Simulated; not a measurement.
# GaN: band gap under strain

GaN (space group F4̄3m, No. 216), a = 4.549 Å. The crystal was stretched or squeezed along [110] and left free in the directions perpendicular to that; bands by Quantum ESPRESSO with PBE. The gap is that between the band edges, searched over the whole zone.

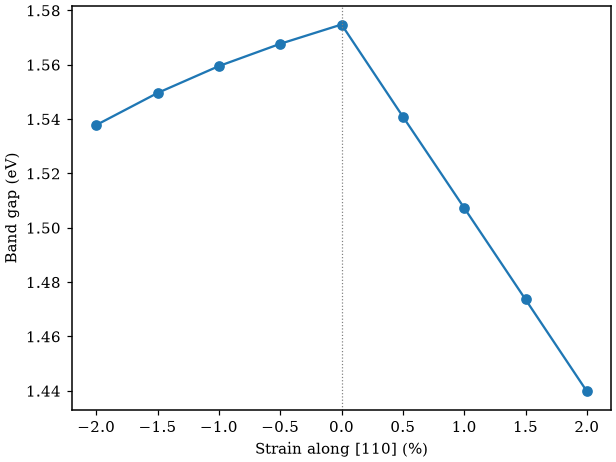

The gap is 1.57 eV without strain. At 0.5 % of compression it narrows by 7 meV, at 0.5 % of stretching it narrows by 34 meV. The two slopes differ since strain splits band edges that are degenerate in the cubic crystal. Gaps from PBE tend to fall short of measured ones. GaN usually takes another structure.

Values given without a source come from calculations.

Wall times in the study that this comes from, which may hold more runs than are used here (Quantum ESPRESSO's pw.x, PBE, GaN, 2 atoms, cutoff 84 Ry), all on 4 MPI ranks of Arm Neoverse V2, shared host:

| run | k-mesh | dense mesh | runs | wall time |
| --- | --- | --- | --- | --- |
| SCF | 8×8×8 | – | 3 | 3.4 to 4.8 s each |
| cell relaxation | 8×8×8 | – | 1 | 15 s |
| states at fixed density | 16×16×16 | 16×16×16 | 1 | 9.5 s |
| bands at fixed density | – | – | 18 | 3.9 to 9.8 s each |
| relaxation of atoms | 8×8×8 | – | 18 | 19 to 28 s each |
| states at fixed density | 8×8×8 | 8×8×8 | 8 | 6.6 to 7.2 s each |

Each time is that of one step. Some steps read the files of earlier runs, which need not all be listed here.

[This study's Quantum ESPRESSO runs used version 7.5.]
